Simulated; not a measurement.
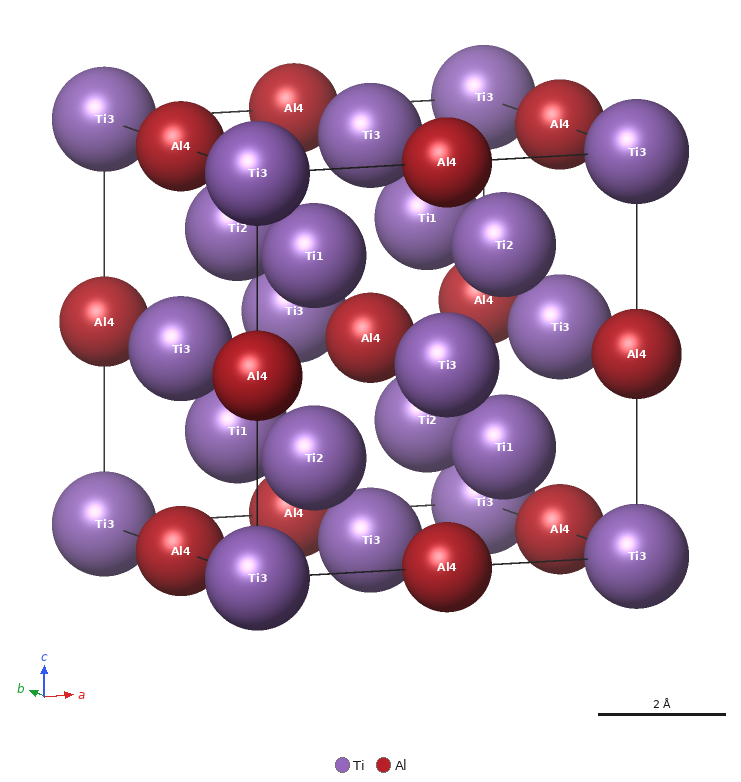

Fig. 1: The structure as given in the input (spheres-only view of the cell 4 times as large as that of the calculation, set on its symmetry axes, seen slightly off an axis; atoms are numbered from 1 in the order of the input).

# Ti3Al (charge +0.1): single-point calculation

- system: Ti3Al (Fm-3m, 4 atoms in the cell, total charge +0.1)
- method: DFT PBE, scalar-relativistic, plane waves, PAW, spin-polarised

The structure derives from a Materials Project entry. Figures and captions count atoms from 1; the log counts them from 0 in places.

Input file
```yaml
crystal:
  lattice:
    - [0.0, 3.231781, 3.231781]
    - [3.231781, 0.0, 3.231781]
    - [3.231781, 3.231781, 0.0]
  atoms:
    - { symbol: Ti, position: [0.75, 0.75, 0.75], spin: 0.23 }
    - { symbol: Ti, position: [0.25, 0.25, 0.25], spin: 0.23 }
    - { symbol: Ti, position: [0.0, 0.0, 0.0], spin: 1.03 }
    - { symbol: Al, position: [0.5, 0.5, 0.5], spin: -0.03 }
magnetization:
  spin_polarized: true
total_charge: 0.1
basis:
  ecutwfc: 420
  fft_grid_basis: typed
kpoints:
  mp_grid: { grid: [10, 10, 10] }
hamiltonian:
  xc: pbe
scf:
  occupations: { method: gaussian, width: 0.05 }
output:
  forces: true
  stress: true
  eigenvalues: true
  bader: true
  write_density: true
  volumetric_format: npy
  populations: true
```

Launched with:
```bash
dft run input.yaml --threads 2 --pin off --max-ram 5120MiB --backend cpu --events-out ev --progress --plain --runs-dir out
```

Log
```
Engine: dft, x86_64-unknown-linux-gnu
Pseudopotentials: kind: paw
Pseudopotential: Ti, paw, valence charge 12, recommended cutoff 420 eV (normal), Ti.paw
Pseudopotential: Al, paw, valence charge 3, recommended cutoff 420 eV (normal), Al.paw
Functional definition: PBE
  parameter kappa = 0.804
  parameter beta = 0.06672455060314922
  exchange = pbe_x(kappa = kappa, mu = beta*pi^2/3)
  correlation = pbe_c(beta = beta)
Crystal: 4 atoms, lattice volume = 67.508 Å³
Basis set: ecut = 420 eV, 1363 PW (Γ), exchange–correlation on 64×64×64 points (8 copies of the dense FFT grid, shifted against one another)
Bands: 25, of which v1, the nominal top of the filled ones, is band 19 counted from 1 (18 counted from 0)
Symmetry: 48 space group operations
Space group: Fm-3m (ITA 225), of the structure as read, at distance tolerance 4.1e-5 Å
Magnetic group: BNS 225.116 (UNI 1618), of the structure as read, at distance tolerance 4.1e-5 Å
k-points: 47 of 1000
Non-local potential: Ti, projectors of the file, l = 0: 3, l = 1: 2, l = 2: 3, l = 3: 1
Non-local potential: Al, projectors of the file, l = 0: 2, l = 1: 2, l = 2: 1
PAW form: soft (Blöchl's): semilocal exchange-correlation on the pseudo side does not see the compensation charge
PAW one-centre angular grid: Ti, 590 points (default); XC on 64 Gauss nodes
PAW one-centre angular grid: Al, 110 points (default); XC on 64 Gauss nodes
Initial density: superposition of atomic densities (chi_scale 0.1, normalization cell)
Starting moments: Σ|m| = 1.52 μB on 4 of 4 sites
Initial wavefunctions: pseudopotential atomic-orbital guess
Functional: x = pbe(κ = 0.804, μ = 0.2195149727645171), c = pbe(β = 0.06672455060314922)
SCF iter   1: F=—  HF=-8037.447901 eV  |F-HF|=—  |Δ(HF+E_count)|=         —  Δρ=3.05e-2 (↑3.05e-2 ↓1.63e-2)  dr2=1.23e0  dr2_m=1.09e-1  M=0.934 μB ∫|m|=0.983 μB  β_m=0.30  ethr=3.10e-3  ⟨swp⟩=4.5  Hψ=9358  notcnv=0
Mixer restart at iter 1: flushing history
preconditioner: auto → Kerker (q_TF=auto, 2.489 Å⁻¹)  [metal: Δε(μ)=0.001 eV  Ē_g=3.468 eV  σ=0.050 eV  W_gap=0.01  n_scr=14 (ndim 8)  ℏωp=17.4 eV  f_vac=0.000  D(μ)=5.95/eV (n_scr^D=64)]
spin=Collinear: Kerker preconditioning applied to the charge; magnetization (m = ρ↑ − ρ↓) channel mixes plain (no charge-response kernel on spin).
SCF iter   2: F=—  HF=-8037.650557 eV  |F-HF|=—  |Δ(HF+E_count)|=   2.03e-1  Δρ=1.78e-2 (↑1.78e-2 ↓1.05e-2)  dr2=4.64e-1  dr2_m=3.45e-2  M=1.112 μB ∫|m|=1.157 μB  β_m=0.50  ethr=3.10e-3  ⟨swp⟩=2.0  Hψ=3553  notcnv=0  defer=53
SCF iter   3: F=—  HF=-8038.219637 eV  |F-HF|=—  |Δ(HF+E_count)|=   5.69e-1  Δρ=7.10e-3 (↑7.10e-3 ↓5.06e-3)  dr2=5.94e-2  dr2_m=1.20e-2  M=1.514 μB ∫|m|=1.552 μB  β_m=0.75  ethr=1.19e-3  ⟨swp⟩=2.1  Hψ=3465  notcnv=0  defer=53
SCF iter   4: F=—  HF=-8038.334544 eV  |F-HF|=—  |Δ(HF+E_count)|=   1.15e-1  Δρ=3.01e-3 (↑2.88e-3 ↓3.01e-3)  dr2=4.99e-3  dr2_m=4.38e-3  M=1.827 μB ∫|m|=1.878 μB  β_m=0.87  ethr=1.53e-4  ⟨swp⟩=2.4  Hψ=3698  notcnv=0  defer=55
SCF iter   5: F=—  HF=-8038.337231 eV  |F-HF|=—  |Δ(HF+E_count)|=   2.69e-3  Δρ=2.83e-3 (↑2.83e-3 ↓7.84e-4)  dr2=5.87e-3  dr2_m=1.50e-3  M=1.923 μB ∫|m|=1.996 μB  β_m=0.76  ethr=1.28e-5  ⟨swp⟩=2.1  Hψ=4868  notcnv=0  defer=63
SCF iter   6: F=—  HF=-8038.339110 eV  |F-HF|=—  |Δ(HF+E_count)|=   1.88e-3  Δρ=4.92e-4 (↑2.24e-4 ↓4.92e-4)  dr2=1.68e-4  dr2_m=6.63e-5  M=1.942 μB ∫|m|=2.018 μB  β_m=0.88  ethr=1.28e-5  ⟨swp⟩=2.6  Hψ=4387  notcnv=0  defer=64
SCF iter   7: F=—  HF=-8038.339193 eV  |F-HF|=—  |Δ(HF+E_count)|=   8.37e-5  Δρ=3.04e-4 (↑3.04e-4 ↓1.90e-4)  dr2=2.35e-5  dr2_m=3.60e-5  M=1.942 μB ∫|m|=2.023 μB  β_m=0.94  ethr=4.32e-7  ⟨swp⟩=2.2  Hψ=3047  notcnv=0  defer=64
SCF iter   8: F=—  HF=-8038.339219 eV  |F-HF|=—  |Δ(HF+E_count)|=   2.52e-5  Δρ=7.58e-5 (↑7.58e-5 ↓2.69e-5)  dr2=5.53e-6  dr2_m=1.05e-6  M=1.948 μB ∫|m|=2.031 μB  β_m=0.97  ethr=6.03e-8  ⟨swp⟩=2.5  Hψ=3714  notcnv=0  defer=64
SCF iter   9: F=—  HF=-8038.339219 eV  |F-HF|=—  |Δ(HF+E_count)|=   6.37e-7  Δρ=1.65e-5 (↑7.50e-6 ↓1.65e-5)  dr2=1.92e-7  dr2_m=6.73e-8  M=1.948 μB ∫|m|=2.031 μB  β_m=0.99  ethr=1.42e-8  ⟨swp⟩=2.5  Hψ=3759  notcnv=0  defer=64
SCF iter  10: F=—  HF=-8038.339219 eV  |F-HF|=—  |Δ(HF+E_count)|=   2.17e-7  Δρ=2.59e-6 (↑1.26e-6 ↓2.59e-6)  dr2=3.05e-9  dr2_m=1.89e-9  M=1.948 μB ∫|m|=2.032 μB  β_m=0.99  ethr=4.94e-10  ⟨swp⟩=3.0  Hψ=4194  notcnv=0  defer=64
SCF iter  11: F=-8038.339219 eV  HF=-8038.339219 eV  |F-HF|=1.29e-8  |Δ(HF+E_count)|=   2.35e-9  Δρ=2.18e-6 (↑2.18e-6 ↓1.50e-6)  dr2=1.40e-8  dr2_m=2.67e-10  M=1.948 μB ∫|m|=2.032 μB  ethr=7.83e-12  ⟨swp⟩=3.7  Hψ=8105  notcnv=0
SCF 1 converged in 11 iterations: F = -8038.339219 eV  dr2 = 1.40e-8
  greatest PAW one-centre occupation: 0.999 electrons in one spin orbital (limit 2), on the Ti atom at site 2 (counted from 0), in its partial waves of l = 0
```

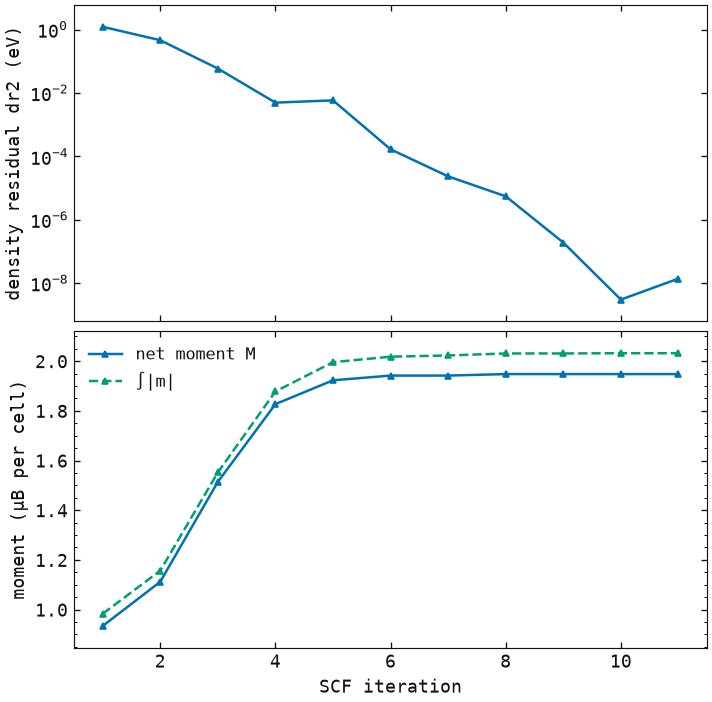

Fig. 2: Convergence of the self-consistent field: density residual dr2 and magnetic moment against the SCF iteration. The residual comes down, with one marked jump up, by a factor of about 5, at step 11. The net moment goes from 0.9 to 1.9 μB per cell.

```
SCF converged after 11 iterations
Magnetization: 1.9481 μB (20.4241 up, 18.4759 down)
Absolute magnetization: 2.0387 μB (∫|ρ↑−ρ↓|, with the PAW one-centre terms)
Spin contamination: 0.1015 ħ² per cell (⟨S²⟩ above its minimum at these occupations)
Per-site moments (μB) at R_I (Å): [(0.23979157667054907, 1.1545068337554991), (0.23979157667054893, 1.1545068337554991), (1.0391355298421228, 1.1545068337554991), (-0.028404204761019253, 1.1545068337554991)]
Free energy (F): -8038.339219 eV
Harris-Foulkes:  -8038.339219 eV  (|F-HF|=1.29e-8)
Internal energy: -8038.333814 eV  (E = F + TS)
E sigma→0 (E₀):  -8038.336516 eV
Entropy (-TS):   -0.005406 eV (-1.351 meV/atom)
Fermi energy:    11.922001 eV
--- Per-component energies (eV) ---
  E_band       = -492.909643
  E_kinetic    = 839.770324
  E_local      = -2821.014361  (includes V_loc(G=0)·N_el)
  E_nonlocal   = 36.023292
  E_hartree    = 1182.037169
  E_xc         = -331.639594
  E_vxc        = -394.117738  (∫ρ·V_xc dr)
  E_paw        = -3611.115124  (= ΣΔE_a)
  E_vpaw       = -517.646324  (= ΣTr[D̂ρ^β])
  E_aug_tail   = 0.000374  (compensation charges beyond the density's cutoff)
  E_ewald      = -3332.395894
  E_smearing   = -0.005406  (= −TS)
  E_closure    = -0.000000  (closes the sum)
  E_deformation_potential = 2.109216  (in the stress; not in F)
  Σ components = -8038.339219   (vs F -8038.339219, Δ=0.00e0)
--- Forces (eV/Å), atoms counted from 1 ---
  atom   1  Ti     0.00000000    -0.00000000     0.00000000
  atom   2  Ti     0.00000000    -0.00000000    -0.00000000
  atom   3  Ti    -0.00000000     0.00000000     0.00000000
  atom   4  Al     0.00000000    -0.00000000     0.00000000
  max |Σ_I F_I| component: 2.78e-17 eV/Å
--- Stress (GPa, compression-positive) ---
        1.493407       0.000000       0.000000
        0.000000       1.493407      -0.000000
       -0.000000      -0.000000       1.493407
  P = ⅓ Tr σ = 1.4934 GPa (14.934 kbar)
--- Band table (eV; the first three rows and the last of 94) ---
  k-point 0 ↑: bands = ["-44.8135", "-44.7119", "-44.6264", "-21.1591", "-21.1591", "-21.1591", "-21.0589", "-21.0589", "-21.0589", "-20.7936", "-20.7936", "-20.7936", "4.3827", "10.1554", "10.1554", "10.1554", "10.2339", "10.2339", "11.5626", "11.5626", "11.5626", "14.0556", "14.0556", "14.0556", "14.7348"]
  k-point 1 ↑: bands = ["-44.8099", "-44.7127", "-44.6293", "-21.1738", "-21.1684", "-21.1684", "-21.0508", "-21.0508", "-21.0354", "-20.8034", "-20.7924", "-20.7924", "4.5004", "10.0114", "10.0231", "10.0231", "10.4631", "10.4631", "11.4974", "11.5465", "11.5465", "13.8530", "13.9368", "13.9368", "14.7075"]
  k-point 2 ↑: bands = ["-44.7995", "-44.7152", "-44.6373", "-21.1920", "-21.1879", "-21.1879", "-21.0345", "-21.0345", "-20.9966", "-20.8265", "-20.7894", "-20.7894", "4.8431", "9.6109", "9.9564", "9.9564", "10.7927", "10.7927", "11.2936", "11.5164", "11.5164", "13.5030", "13.6401", "13.6401", "14.6563"]
  k-point 46 ↓: bands = ["-44.5339", "-44.5304", "-43.7810", "-20.9559", "-20.8824", "-20.8814", "-20.8184", "-20.7379", "-20.7340", "-20.0495", "-20.0254", "-20.0030", "6.9404", "8.8870", "9.4137", "10.1179", "11.1389", "11.8343", "11.8461", "12.4873", "12.6892", "12.9345", "13.0721", "13.7558", "14.4090"]
--- Löwdin populations: 4 sites ---
  site symbol       q [e]    m [muB]
     0     Ti     11.5227     0.2779
     1     Ti     11.5227     0.2779
     2     Ti     11.6841     1.3413
     3     Al      3.8658    -0.0277
  spilling = 0.007835 (of n_electrons = 38.900000)
--- Bader charges: 4 sites ---
  site symbol  charge [e]  shift [e]    m [muB]
     0     Ti      0.5038     0.0005     0.3296
     1     Ti      0.5038     0.0005     0.3296
     2     Ti      0.2295     0.0002     1.2751
     3     Al     -1.1371     0.0008     0.0139
  estimated error of the sums over rays = 4.6e-4 e
```

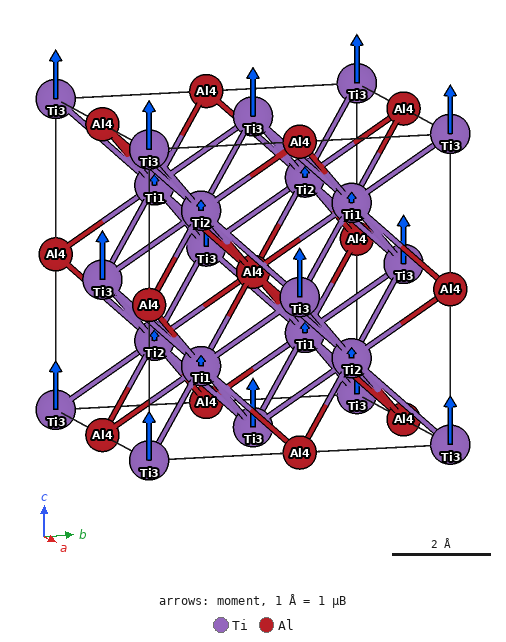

Fig. 3: Magnetic moments of the sites as blue arrows (ball-and-stick view of the cell 4 times as large as that of the calculation, set on its symmetry axes, seen slightly off an axis; atoms are numbered from 1 in the order of the input); small moments hardly show. The run is collinear, so the axis drawn is arbitrary. Site moments: Ti3 (1.04 μB); Ti1, Ti2 (0.24 μB). They are counted near the atoms and needn't add up to the moment of the cell.

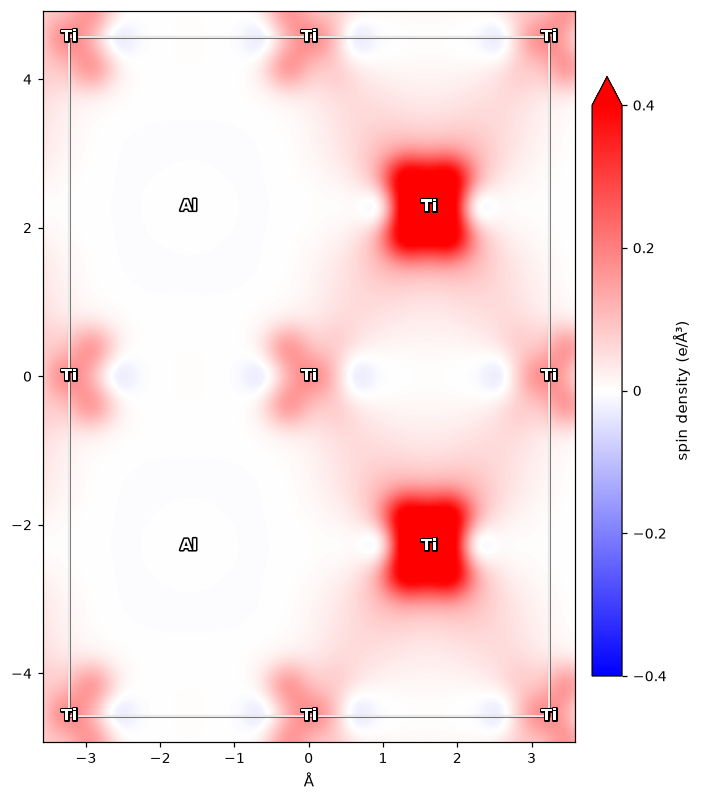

Fig. 4: Magnetisation density (up minus down) on the (101) plane of the conventional cell. The section cuts through Ti and Al sites. The cell of the calculation (4 atoms) carries 1.9 μB net. Core electrons are frozen (PAW), so the fields are smoothed inside the atomic spheres.

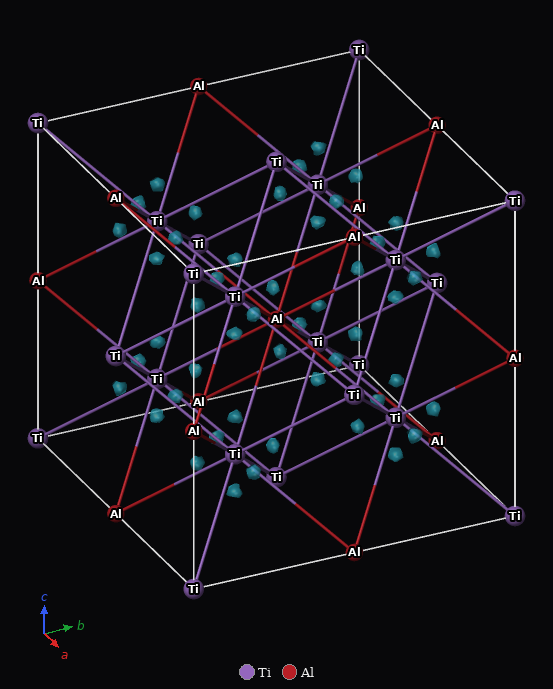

Fig. 5: Isosurfaces of the magnetisation density (up minus down) at +0.015 (yellow) and −0.015 e/Å³ (cyan), seen at an oblique angle. Sticks mark near contacts. The outline is the cell set on symmetry axes. The cell of the calculation (4 atoms) carries 1.9 μB net.

Results in brief

| quantity | value |
| --- | --- |
| outcome | converged |
| space group (tolerance 0.01 Å) | Fm-3m (225) |
| electrons treated | 38.900 |
| free energy | −8038.3392 eV |
| Fermi energy | 11.922 eV |
| gap on the k-point mesh | none (metallic) |
| net moment of the cell | 1.95 μB |
| integrated absolute moment | 2.04 μB |
| pressure | 1.49 GPa |
| largest force (length of the vector) | under 0.001 eV/Å |
| hardware | 2 threads of Intel Xeon (Sapphire Rapids), 16 GiB of memory available, shared host |
| wall time | 22 s (CPU time 41 s) |
| peak memory | 0.54 GiB |
